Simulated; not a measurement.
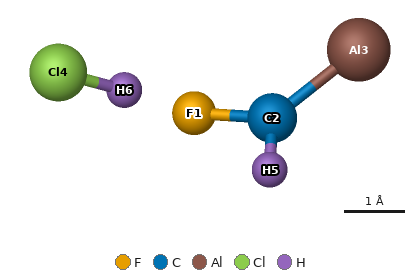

Fig. 1: The input geometry (ball-and-stick view, seen at a tilt; atoms are numbered from 1 in the order of the input). Sticks mark near contacts. Bond lengths as drawn: Al–C 1.88 Å, Cl–H 1.34 Å, C–F 1.45 Å and C–H 1.10 Å.

## Run report: CH2AlClF (charge −1), single-point calculation

- system: CH2AlClF, charge −1
- method: RKS B3LYP-D4/def2-TZVPPD

The geometry comes from this level: PBE0-D4/def2-TZVPD.

### Input
```yaml
crystal:
  periodic: [false, false, false]
  atoms:
    - {symbol: F, position_ang: [0.131696, 0.480728, -0.696861]}
    - {symbol: C, position_ang: [1.025318, -0.527840, -0.149275]}
    - {symbol: Al, position_ang: [2.580217, -0.214043, 0.854736]}
    - {symbol: Cl, position_ang: [-2.528944, 0.735428, 0.331576]}
    - {symbol: H, position_ang: [0.600310, -1.492089, -0.452154]}
    - {symbol: H, position_ang: [-1.267104, 0.579882, -0.092249]}
basis:
  gaussian: {orbitals: "def2-TZVPPD.json"}
total_charge: -1
hamiltonian: {xc: {name: B3LYP}, dispersion: d4}
```

Launched with:
```bash
dft run in.yaml --threads 2 --pin off --events-out ev --progress --plain --max-ram 4352MiB
```

### The program's output
```
Functional definition: B3LYP
  name "B3LYP"
  cite "Stephens, Devlin, Chabalowski & Frisch, J. Phys. Chem. 98, 11623 (1994) doi:10.1021/j100096a001"
  cite "Becke, Phys. Rev. A 38, 3098 (1988) doi:10.1103/PhysRevA.38.3098"
  cite "Lee, Yang & Parr, Phys. Rev. B 37, 785 (1988) doi:10.1103/PhysRevB.37.785"
  cite "Vosko, Wilk & Nusair, Can. J. Phys. 58, 1200 (1980) doi:10.1139/p80-159"
  parameter a0 = 0.2
  parameter ax = 0.72
  parameter ac = 0.81
  exchange = (1 - a0 - ax)*slater_x + ax*b88_x + a0*exact_x
  correlation = (1 - ac)*vwn_rpa_c + ac*lyp_c
1131 factors; their error is unknown
mean field evaluation 1: about -22903.3543 eV, gradient 5.0e1 eV
mean field evaluation 2: about -22890.9008 eV, gradient 8.7e1 eV
mean field evaluation 4: about -22908.0639 eV, gradient 1.3e1 eV
mean field evaluation 8: about -22908.5334 eV, gradient 3.1e-1 eV
mean field evaluation 16: about -22908.5335 eV, gradient 7.5e-5 eV
mean field -22908.53349603 eV, -841.8730780176 hartree, gradient 7.5e-5 eV, S^2 0.000000; 0 other end points of the search recorded, 0 dependent functions left out
reference -22908.53375770 eV, -841.8730876334 hartree; 24, 24 occupied and 186, 186 virtual orbitals, 1131 factors
Total energy: -22908.73972837 eV, -841.8806569162 hartree
```

### Key numbers

| quantity | value |
| --- | --- |
| outcome | converged |
| total energy | −22908.7397 eV |
| mean-field energy | −22908.5338 eV |
| dispersion energy | −0.2060 eV |
| SCF solution under orbital rotations | stable |
| hardware | 2 threads of Intel Xeon @ 2.90GHz, 31 GiB of memory available, shared host |
| wall time | 2.8 s (CPU time 5.2 s) |
| peak memory | 0.38 GiB |
